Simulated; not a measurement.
# MoTe$_{2}$: single-point calculation (part 1 of 2)

The run: single-point calculation of MoTe$_{2}$ (P2₁/m, 24 atoms in the cell). Method and program: DFT PBE+D3(BJ), scalar-relativistic, plane waves, PAW, no spin polarisation.

The structure derives from an entry of the Crystallography Open Database. Figures and captions count atoms from 1; the log counts them from 0 in places.

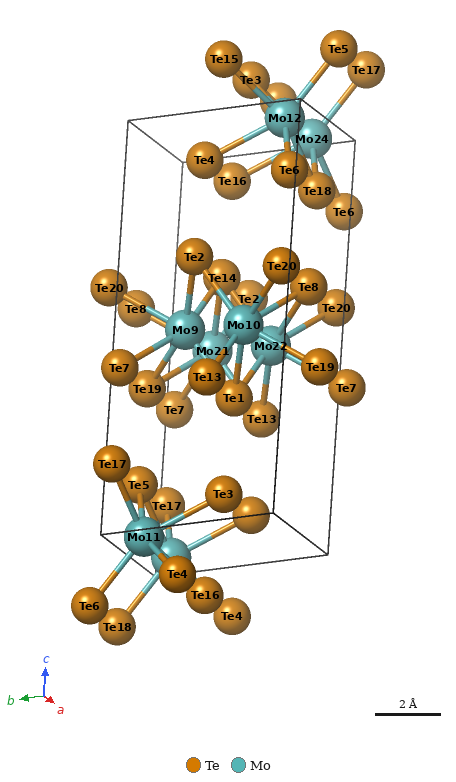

**Figure 1.** The structure (ball-and-stick view of the reduced cell, seen at an oblique angle; bonded neighbours outside the cell are drawn too; atoms are numbered from 1 in the order of the input).

Input file
```yaml
crystal:
  lattice:
    - [-0.7679416003, 3.4886588755, 13.6694954395]
    - [5.5944765859, 0.0, 13.7535904049]
    - [6.3624181862, 3.4886588755, 0.0840949654]
  atoms:
    - { symbol: Te, position: [0.2673043822, 0.0821920734, 0.4826956178] }
    - { symbol: Te, position: [0.2326956178, 0.4178079266, 0.0173043822] }
    - { symbol: Te, position: [0.8861080142, 0.2178648612, 0.3638919858] }
    - { symbol: Te, position: [0.6138919858, 0.2821351388, 0.1361080142] }
    - { symbol: Te, position: [0.4056610256, 0.7450799625, 0.3443389744] }
    - { symbol: Te, position: [0.0943389744, 0.7549200375, 0.1556610256] }
    - { symbol: Te, position: [0.292229266, 0.1035968298, 0.957770734] }
    - { symbol: Te, position: [0.207770734, 0.3964031702, 0.542229266] }
    - { symbol: Mo, position: [0.4684173136, 0.0382410513, 0.2815826864] }
    - { symbol: Mo, position: [0.0315826864, 0.4617589487, 0.2184173136] }
    - { symbol: Mo, position: [0.0378758671, 0.969393679, 0.2121241329] }
    - { symbol: Mo, position: [0.4621241329, 0.530606321, 0.2878758671] }
    - { symbol: Te, position: [0.7673043822, 0.5821920734, 0.9826956178] }
    - { symbol: Te, position: [0.7326956178, 0.9178079266, 0.5173043822] }
    - { symbol: Te, position: [0.3861080142, 0.7178648612, 0.8638919858] }
    - { symbol: Te, position: [0.1138919858, 0.7821351388, 0.6361080142] }
    - { symbol: Te, position: [0.9056610256, 0.2450799625, 0.8443389744] }
    - { symbol: Te, position: [0.5943389744, 0.2549200375, 0.6556610256] }
    - { symbol: Te, position: [0.792229266, 0.6035968298, 0.457770734] }
    - { symbol: Te, position: [0.707770734, 0.8964031702, 0.042229266] }
    - { symbol: Mo, position: [0.9684173136, 0.5382410513, 0.7815826864] }
    - { symbol: Mo, position: [0.5315826864, 0.9617589487, 0.7184173136] }
    - { symbol: Mo, position: [0.5378758671, 0.469393679, 0.7121241329] }
    - { symbol: Mo, position: [0.9621241329, 0.030606321, 0.7878758671] }
basis:
  ecutwfc: 420
  ecutrho_ratio: 4
kpoints:
  mp_grid: { grid: [6, 6, 6] }
hamiltonian:
  xc: pbe
  dispersion: d3bj
scf:
  occupations: { method: fermi_dirac, width: 0.05 }
output:
  forces: true
  stress: false
  eigenvalues: true
  core_levels:
    shells: { Mo: "3d", Te: "3d" }
    counted_from: fermi_level
    add_spin: always
```

Run as:
```bash
dft run input.yaml --threads 4 --pin off --max-ram 10240MiB --backend cpu --events-out ev --progress --plain --runs-dir out
```

Log
```
basis.fft_grid_basis auto: the FFT boxes are laid along the combinations [[1, -1, 1], [1, 0, 0], [0, 0, 1]] of the cell's own vectors, 6.977, 14.129 and 7.257 Å long. The dense box has 48×96×50 points. Along the cell's own vectors, as sized, it would have 96×100×50, 2.08 times as many. basis.fft_grid_basis: typed keeps the cell's own vectors: state it where this run's energies or levels are differenced outside the engine with another run's, or held beside a run that keeps those vectors.
Engine: dft, x86_64-unknown-linux-gnu
Pseudopotentials: kind: paw
Pseudopotential: Te, paw, valence charge 16, recommended cutoff 420 eV (normal), Te.paw
Pseudopotential: Mo, paw, valence charge 14, recommended cutoff 420 eV (normal), Mo.paw
Functional definition: PBE
  parameter kappa = 0.804
  parameter beta = 0.06672455060314922
  exchange = pbe_x(kappa = kappa, mu = beta*pi^2/3)
  correlation = pbe_c(beta = beta)
Crystal: 24 atoms, lattice volume = 607.275 Å³
Basis set: ecut = 420 eV, 11863 PW (Γ), FFT grids on a1−a2+a3, a1, a3, exchange–correlation on 96×192×100 points (8 copies of the dense FFT grid, shifted against one another)
Bands: 221, of which v1, the nominal top of the filled ones, is band 184 counted from 1 (183 counted from 0)
Symmetry: 8 space group operations
Space group: P21/m (ITA 11), of the structure as read, at distance tolerance 8.5e-5 Å
k-points: 68 of 216
Non-local potential: Te, projectors of the file, l = 0: 2, l = 1: 2, l = 2: 2, l = 3: 2
Non-local potential: Mo, projectors of the file, l = 0: 3, l = 1: 2, l = 2: 2, l = 3: 1
PAW form: soft (Blöchl's): semilocal exchange-correlation on the pseudo side does not see the compensation charge
PAW one-centre angular grid: Te, 590 points (default); XC on 64 Gauss nodes
PAW one-centre angular grid: Mo, 590 points (default); XC on 64 Gauss nodes
Initial density: superposition of atomic densities (neutral atoms: chi_scale 0, normalization atom), corrected by the library's trained network
Initial wavefunctions: pseudopotential atomic-orbital guess
Functional: x = pbe(κ = 0.804, μ = 0.2195149727645171), c = pbe(β = 0.06672455060314922)
SCF iter   1: F=—  HF=-151345.951609 eV  |F-HF|=—  |Δ(HF+E_count)|=         —  Δρ=4.30e-3  dr2=1.20e-1  ethr=1.77e-3  ⟨swp⟩=6.0  Hψ=54107  notcnv=0  defer=172
preconditioner: auto → LDOS  [metal: Δε(μ)=0.006 eV  Ē_g=7.115 eV  σ=0.050 eV  W_gap=0.03  n_scr=158 (ndim 8)  ℏωp=18.1 eV  f_vac=0.023  D(μ)=8.27/eV (n_scr^D=40)  β→1.0]
SCF iter   2: F=—  HF=-151345.992848 eV  |F-HF|=—  |Δ(HF+E_count)|=   4.12e-2  Δρ=2.65e-3  dr2=1.70e-1  ethr=3.25e-5  ⟨swp⟩=2.0  Hψ=23326  notcnv=0  defer=1332
SCF iter   3: F=—  HF=-151345.976725 eV  |F-HF|=—  |Δ(HF+E_count)|=   1.61e-2  Δρ=9.42e-4  dr2=1.86e-2  ethr=3.25e-5  ⟨swp⟩=2.0  Hψ=18668  notcnv=0  defer=1332
SCF iter   4: F=—  HF=-151345.974708 eV  |F-HF|=—  |Δ(HF+E_count)|=   2.02e-3  Δρ=1.67e-4  dr2=5.25e-4  ethr=5.07e-6  ⟨swp⟩=2.0  Hψ=16832  notcnv=0  defer=1332
SCF iter   5: F=—  HF=-151345.974643 eV  |F-HF|=—  |Δ(HF+E_count)|=   6.46e-5  Δρ=3.55e-5  dr2=2.10e-5  ethr=1.43e-7  ⟨swp⟩=2.0  Hψ=17988  notcnv=0  defer=1332
SCF iter   6: F=—  HF=-151345.974552 eV  |F-HF|=—  |Δ(HF+E_count)|=   9.07e-5  Δρ=8.92e-6  dr2=7.72e-7  ethr=5.69e-9  ⟨swp⟩=2.5  Hψ=25507  notcnv=0  defer=1308
SCF iter   7: F=-151345.974552 eV  HF=-151345.974552 eV  |F-HF|=2.15e-8  |Δ(HF+E_count)|=   1.71e-7  Δρ=3.16e-6  dr2=8.40e-8  ethr=2.72e-11  ⟨swp⟩=11.9  Hψ=72806  notcnv=0
SCF 1 converged in 7 iterations: F = -151345.974552 eV  dr2 = 8.40e-8
  greatest PAW one-centre occupation: 0.998 electrons in one spin orbital (limit 2), on the Mo atom at site 23 (counted from 0), in its partial waves of l = 0
── core hole 1/6: 3d of Te 0 ──
── 3d of Te 0: 572.489 eV over the cell without the hole, in 18 iterations ──
── core hole 2/6: 3d of Te 2 ──
── 3d of Te 2: 572.284 eV over the cell without the hole, in 18 iterations ──
── core hole 3/6: 3d of Te 4 ──
── 3d of Te 4: 572.486 eV over the cell without the hole, in 19 iterations ──
── core hole 4/6: 3d of Te 6 ──
── 3d of Te 6: 572.288 eV over the cell without the hole, in 18 iterations ──
── core hole 5/6: 3d of Mo 8 ──
── 3d of Mo 8: 227.057 eV over the cell without the hole, in 19 iterations ──
── core hole 6/6: 3d of Mo 10 ──
── 3d of Mo 10: 227.064 eV over the cell without the hole, in 19 iterations ──
SCF converged after 7 iterations
Free energy (F): -151345.974552 eV
Harris-Foulkes:  -151345.974552 eV  (|F-HF|=2.15e-8)
Internal energy: -151345.904698 eV  (E = F + TS)
E sigma→0 (E₀):  -151345.939625 eV
Entropy (-TS):   -0.069854 eV (-2.911 meV/atom)
Fermi energy:    12.567387 eV
--- Per-component energies (eV) ---
  E_band       = -4656.727423
  E_kinetic    = 6431.499292
  E_local      = -29956.932162  (includes V_loc(G=0)·N_el)
  E_nonlocal   = -3813.534244
  E_hartree    = 16713.771395
  E_xc         = -3461.772092
  E_vxc        = -3505.927435  (∫ρ·V_xc dr)
  E_paw        = -100214.026677  (= ΣΔE_a)
  E_vpaw       = -7239.379238  (= ΣTr[D̂ρ^β])
  E_aug_tail   = -0.002367  (compensation charges beyond the density's cutoff)
  E_ewald      = -37032.203306
  E_disp       = -12.704537  (pairwise vdW)
  E_smearing   = -0.069854  (= −TS)
  E_closure    = 0.000000  (closes the sum)
  Σ components = -151345.974552   (vs F -151345.974552, Δ=0.00e0)
--- Forces (eV/Å), atoms counted from 1 ---
  atom   1  Te    -0.00237093    -0.00000000    -0.00567487
  atom   2  Te     0.00237093     0.00000000     0.00567487
  atom   3  Te    -0.01915648    -0.00000000     0.03169304
  atom   4  Te     0.01915648     0.00000000    -0.03169304
  atom   5  Te     0.00939925     0.00000000     0.00907889
  atom   6  Te    -0.00939925    -0.00000000    -0.00907889
  atom   7  Te    -0.01413919    -0.00000000    -0.03071821
  atom   8  Te     0.01413919     0.00000000     0.03071821
  atom   9  Mo     0.04555218     0.00000000     0.04926796
  atom  10  Mo    -0.04555218    -0.00000000    -0.04926796
  atom  11  Mo    -0.06071312     0.00000000     0.06664142
  atom  12  Mo     0.06071312    -0.00000000    -0.06664142
  atom  13  Te    -0.00237093    -0.00000000    -0.00567487
  atom  14  Te     0.00237093     0.00000000     0.00567487
  atom  15  Te    -0.01915648    -0.00000000     0.03169304
  atom  16  Te     0.01915648     0.00000000    -0.03169304
  atom  17  Te     0.00939925     0.00000000     0.00907889
  atom  18  Te    -0.00939925    -0.00000000    -0.00907889
  atom  19  Te    -0.01413919    -0.00000000    -0.03071821
  atom  20  Te     0.01413919     0.00000000     0.03071821
  atom  21  Mo     0.04555218     0.00000000     0.04926796
  atom  22  Mo    -0.04555218    -0.00000000    -0.04926796
  atom  23  Mo    -0.06071312     0.00000000     0.06664142
  atom  24  Mo     0.06071312    -0.00000000    -0.06664142
  max |Σ_I F_I| component: 1.39e-17 eV/Å
--- Band table (eV; the first three rows and the last of 68) ---
  k-point 0: bands = ["-48.5717", "-48.5594", "-48.5376", "-48.5376", "-48.5254", "-48.5254", "-48.5139", "-48.5019", "-24.5289", "-24.5263", "-24.5263", "-24.5222", "-24.5137", "-24.5135", "-24.5128", "-24.5097", "-24.5097", "-24.5061", "-24.5013", "-24.5013", "-24.4973", "-24.4969", "-24.4949", "-24.4949", "-24.4892", "-24.4855", "-24.4855", "-24.4832", "-24.4783", "-24.4783", "-24.4744", "-24.4725", "-24.4665", "-24.4665", "-24.4663", "-24.4616", "-24.4587", "-24.4566", "-24.4566", "-24.4558",
      "-24.4547", "-24.4519", "-24.4509", "-24.4507", "-24.4507", "-24.4456", "-24.4445", "-24.4445", "-24.4393", "-24.4393", "-24.4382", "-24.4382", "-24.4371", "-24.4366", "-24.4348", "-24.4317", "-24.4310", "-24.4310", "-24.4262", "-24.4262", "-24.4195", "-24.4180", "-24.4168", "-24.4168", "-24.4165", "-24.4116", "-24.4116", "-24.4036", "-24.3959", "-24.3959", "-24.3954", "-24.3827", "-24.3763", "-24.3716", "-24.3716", "-24.3690", "-24.3621", "-24.3587", "-24.3587", "-24.3579",
      "-24.3553", "-24.3505", "-24.3505", "-24.3477", "-24.3410", "-24.3375", "-24.3375", "-24.3367", "-22.8504", "-22.8504", "-22.8378", "-22.8378", "-22.8184", "-22.8060", "-22.7295", "-22.7173", "-22.7061", "-22.6935", "-22.6340", "-22.6340", "-22.6217", "-22.6217", "-22.5691", "-22.5580", "-22.5467", "-22.5328", "-22.4585", "-22.4585", "-22.4459", "-22.4459", "-22.4027", "-22.3902", "-0.6767", "-0.3297", "0.2476", "0.8112", "1.1280", "1.3674", "1.3725", "1.4664",
      "1.4664", "1.5306", "1.5306", "1.6656", "1.7917", "1.7917", "1.8322", "1.8322", "6.5917", "6.5951", "6.5951", "6.6425", "6.6425", "6.7306", "6.9510", "7.4228", "7.5856", "7.5856", "7.6665", "7.6665", "7.9588", "8.1033", "8.2290", "8.4607", "8.9119", "8.9201", "8.9201", "9.0648", "9.0648", "9.8320", "9.8320", "9.8880", "9.8880", "9.9046", "9.9643", "9.9784", "10.0072", "10.0146", "10.1882", "10.1882",
      "10.2108", "10.2108", "10.2803", "10.4985", "10.6061", "10.6061", "10.6497", "10.6698", "10.6698", "10.7131", "11.0692", "11.2833", "11.4735", "11.4735", "11.4941", "11.5283", "11.5283", "11.7467", "11.8774", "12.0722", "12.0872", "12.3503", "12.5910", "12.7440", "12.9671", "13.2300", "13.3430", "13.4462", "13.5144", "13.5144", "13.5212", "13.5212", "13.5797", "14.1732", "14.1732", "14.2372", "14.2372", "14.2563", "14.4557", "14.4703",
      "14.6372", "14.6372", "14.7300", "14.7445", "14.7445", "15.2091", "15.3993", "15.4797", "15.5205", "15.7273", "15.7510", "15.7510", "15.8554", "15.8554", "15.8615", "16.0759", "17.0273", "17.0277", "17.0277", "17.1528", "17.1528"]
```
